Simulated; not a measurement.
# Zone-centre vibrations of NaF

Villiaumite (NaF) in the cubic space group Fm3̄m, a = 4.629 Å. Zone-centre modes computed with PBEsol by linear response (a plane-wave cutoff of 420 eV and 8 × 8 × 8 k-points), at the computed lattice constants. Each line is drawn with a width of 10 cm⁻¹, chosen for the plot; the lines are those of transverse modes, and the longitudinal ones of polar modes lie higher.

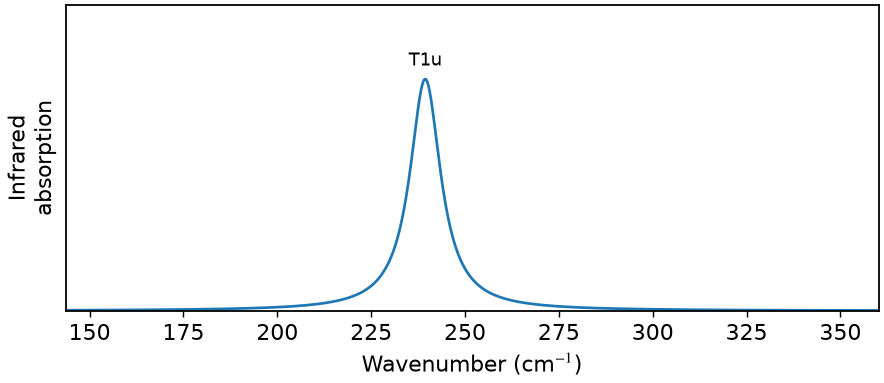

With two atoms in the primitive cell there are 3 optical modes. The two transverse ones lie at 239.4 cm⁻¹; the longitudinal one is lifted by its electric field. The vibrations raise the dielectric constant from 1.90 (electrons alone) to 5.30. By the Lyddane–Sachs–Teller relation the longitudinal partner of the single infrared mode then lies at 400 cm⁻¹.

Measured cost: 1.9 s on 4 threads of Arm Neoverse V2, shared host (DFPT phonons, PBEsol, NaF, 2 atoms, k-mesh 8×8×8, cutoff 420 eV).
